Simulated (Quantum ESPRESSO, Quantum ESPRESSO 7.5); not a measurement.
## Tuning the work function of V(110)

Aim: how a monolayer of each of several elements shifts the work function of V(110).

Method: plane-wave DFT, PBEsol, GBRV ultrasoft pseudopotentials (geometry by pw.x at PBE, GBRV ultrasoft), in Quantum ESPRESSO 7.5.

The experiments to compare with:

For V (polycrystalline sample, no single face), “Anisotropic work function of elemental crystals” (2019, arxiv:1902.07811) quotes earlier work: work function, loosely compared (polycrystalline sample, no single face) 4.3 eV.

### 1. Starting point

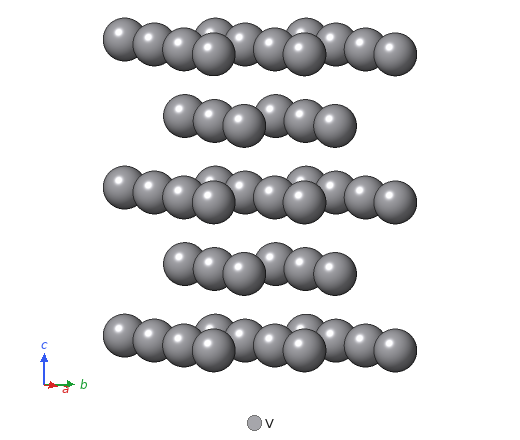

The starting structure, seen from the side, with the c axis up (vanadium grey). 3×2×1 cells are drawn. Some periodic images of atoms are drawn too.

The cell holds 5 atoms: 5 V. Cell: a = 2.615 Å, b = 2.615 Å, c = 24.542 Å, α = 90.0°, β = 90.0°, γ = 70.5°. It derives from V. Vacuum lies along c.

This is the clean slab. Each overlayer is one atom a surface cell, set on the long-bridge site and held there by symmetry.

This run has no spin polarisation, although V can carry a moment. A spin-polarised state was not tried and may lie lower.

### 2. Relaxing the ions, clean face, with nosym = False

A first try, with the settings that serve most slabs.

File clean.relax.try.in:

```
&control
  prefix = 'clean.relax'
  outdir = './out'
  pseudo_dir = './pseudo'
  nstep = 40
  forc_conv_thr = 0.001
  calculation = 'relax'
/
&system
  ibrav = 0
  nat = 5
  ntyp = 1
  ecutwfc = 40
  ecutrho = 200
  occupations = 'smearing'
  smearing = 'mv'
  degauss = 0.02
/
&electrons
  conv_thr = 1e-07
  mixing_beta = 0.4
  electron_maxstep = 120
  mixing_mode = 'local-TF'
/
&ions
/
ATOMIC_SPECIES
  V   50.9415  v_pbe_v1.4.uspp.F.UPF
CELL_PARAMETERS angstrom
  2.13546247918337 -1.51000000000000 0.00000000000000
  2.13546247918337 1.51000000000000 0.00000000000000
  0.00000000000000 0.00000000000000 24.54184991673349
ATOMIC_POSITIONS crystal
  V   0.000000000000 0.000000000000 0.325973796887 0 0 0
  V   0.500000000000 0.500000000000 0.412986898444 0 0 0
  V   0.000000000000 0.000000000000 0.500000000000 0 0 0
  V   0.500000000000 0.500000000000 0.587013101556
  V   0.000000000000 0.000000000000 0.674026203113
K_POINTS automatic
  12 12 1 0 0 0
```

On the command line:

```sh
> OMP_NUM_THREADS=1 mpirun -n 4 pw.x -nk 4 -in clean.relax.try.in > clean.relax.try.out
```

Output:

```text
Program PWSCF v.7.5 starts
[citation notice left out]

     Parallel version (MPI & OpenMP), running on       4 processor cores
     Number of MPI processes:                 4
     Threads/MPI process:                     1

     MPI processes distributed on     1 nodes
[...]
Current dimensions of program PWSCF are:
     Max number of different atomic species (ntypx) = 10
     Max number of k-points (npk) =  40000
     Max angular momentum in pseudopotentials (lmaxx) =  4
     Message from routine setup:
     using ibrav=0 with symmetry is DISCOURAGED, use correct ibrav instead

     K-points division:     npool     =       4
     Subspace diagonalization in iterative solution of the eigenvalue problem:
     a serial algorithm will be used

     G-vector sticks info
     --------------------
     sticks:   dense  smooth     PW     G-vecs:    dense   smooth      PW
     Sum         367     283     99                50951    36277    7155

     Using Slab Decomposition

     bravais-lattice index     =            0
     lattice parameter (alat)  =       4.9424  a.u.
     unit-cell volume          =    1068.0775 (a.u.)^3
     number of atoms/cell      =            5
     number of atomic types    =            1
     number of electrons       =        65.00
     number of Kohn-Sham states=           40
     kinetic-energy cutoff     =      40.0000  Ry
     charge density cutoff     =     200.0000  Ry
     scf convergence threshold =      1.0E-07
     mixing beta               =       0.4000
     number of iterations used =            8  local-TF  mixing
     energy convergence thresh.=      1.0E-04
     force convergence thresh. =      1.0E-03
     Exchange-correlation=  SLA  PW   PBX  PBC
                           (   1   4   3   4   0   0   0)
     nstep                     =           40

[...]
PseudoPot. # 1 for V  read from file:
     ./pseudo/v_pbe_v1.4.uspp.F.UPF
     Pseudo is Ultrasoft + core correction, Zval = 13.0
     Generated by new atomic code, or converted to UPF format
     Using radial grid of  853 points,  6 beta functions with:
                l(1) =   0
                l(2) =   0
                l(3) =   1
                l(4) =   1
                l(5) =   2
                l(6) =   2
     Q(r) pseudized with  8 coefficients,  rinner =    1.100   1.100   1.100
                                                       1.100   1.100

     atomic species   valence    mass     pseudopotential
     V                13.00    50.94150     V ( 1.00)

      8 Sym. Ops., with inversion, found

   Cartesian axes

     site n.     atom                  positions (alat units)
         1        V      tau(   1) = (   0.0000000   0.0000000   3.0588094  )
[...]
negative rho (up, down):  8.059E-03 0.000E+00

[...]
total energy              =    -725.24780065 Ry
     estimated scf accuracy    <       0.69166372 Ry

[...]
iteration # 20     ecut=    40.00 Ry     beta= 0.40
[...]
negative rho (up, down):  8.940E-03 0.000E+00

[...]
total energy              =    -725.21957908 Ry
     estimated scf accuracy    <       0.00000021 Ry

     iteration # 21     ecut=    40.00 Ry     beta= 0.40
[...]
negative rho (up, down):  8.942E-03 0.000E+00

[...]
End of self-consistent calculation

          k = 0.0000 0.0000 0.0000 (  4497 PWs)   bands (ev):

   -59.3589 -59.3571 -59.2379 -59.1906 -59.1123 -33.4558 -33.3795 -33.1624
   -32.9249 -32.9212 -32.9153 -32.7969 -32.7399 -32.7399 -32.7144 -32.7002
   -32.6445 -32.6444 -32.6246 -32.5835  -1.7531  -0.9946   0.0909   0.9959
     1.3550   3.4644   3.6579   4.0180   4.2031   4.2043   4.4085   4.6545
     4.7614   4.8245   4.9555   5.0769   5.6053   5.6754   6.4382   6.4453

[...]
the Fermi energy is     4.5103 ev

!    total energy              =    -725.21957909 Ry
     estimated scf accuracy    <          4.9E-09 Ry
     smearing contrib. (-TS)   =       0.00214441 Ry
     internal energy E=F+TS    =    -725.22172350 Ry

     The total energy is F=E-TS. E is the sum of the following terms:
     one-electron contribution =   -6044.52065913 Ry
     hartree contribution      =    3023.96751899 Ry
     xc contribution           =     -97.91642430 Ry
     ewald contribution        =    2393.24784094 Ry

     convergence has been achieved in  21 iterations

     negative rho (up, down):  8.942E-03 0.000E+00

     Forces acting on atoms (cartesian axes, Ry/au):

     atom    1 type  1   force =     0.00000000    0.00000000    0.02292429
     atom    2 type  1   force =     0.00000000    0.00000000   -0.01305395
     atom    3 type  1   force =     0.00000000    0.00000000    0.00000000
     atom    4 type  1   force =     0.00000000    0.00000000    0.01305395
     atom    5 type  1   force =     0.00000000    0.00000000   -0.02292429

     Total force =     0.026380     Total SCF correction =     0.000218

     BFGS Geometry Optimization
     Energy error            =      8.6E-04 Ry
     Gradient error          =      2.3E-02 Ry/Bohr

     number of scf cycles    =   1
     number of bfgs steps    =   0

     energy             new  =    -725.2195790862 Ry

     new trust radius        =       0.0229242861 bohr
     new conv_thr            =       0.0000001000 Ry

ATOMIC_POSITIONS (crystal)
V                0.0000000000        0.0000000000        0.3259737969    0   0   0
V                0.5000000000        0.5000000000        0.4129868984    0   0   0
V                0.0000000000        0.0000000000        0.5000000000    0   0   0
V                0.5000000000        0.5000000000        0.5872945739
V                0.0000000000        0.0000000000        0.6735319042

 %%%%%%%%%%%%%%%%%%%%%%%%%%%%%%%%%%%%%%%%%%%%%%%%%%%%%%%%%%%%%%%%%%%%%%%%%%%%%%
     Error in routine checkallsym (1):
     some of the original symmetry operations not satisfied
 %%%%%%%%%%%%%%%%%%%%%%%%%%%%%%%%%%%%%%%%%%%%%%%%%%%%%%%%%%%%%%%%%%%%%%%%%%%%%%

     stopping ...
[the rest left out]
```

Wall time 60 s (4 MPI ranks of Arm Neoverse V1, shared host); peak memory 0.56 GiB.

This try failed: “checkallsym (1): some of the original symmetry operations not satisfied”.

The message: “checkallsym (1): some of the original symmetry operations not satisfied”. The slab starts symmetric, and holding atoms on one side alone breaks that symmetry at the first step; without symmetry the check falls away, at the price of more k points.

[end of part 1 of 11]

[Logs are printed without paths, hosts, clocks, repeated set-up lines and the standing remarks that a program may print on its own settings, such as how far it seeks lower states.]

[Hosts, paths, dates, database ids (printed as entryN), source tags and the programs' standing remarks are cut or masked in the printed files.]

[Maps of the electrostatic potential energy from the unnamed code leave out the sawtooth potential of an applied field or a dipole correction, so their vacuum need not be flat; planar profiles and work functions include it.]
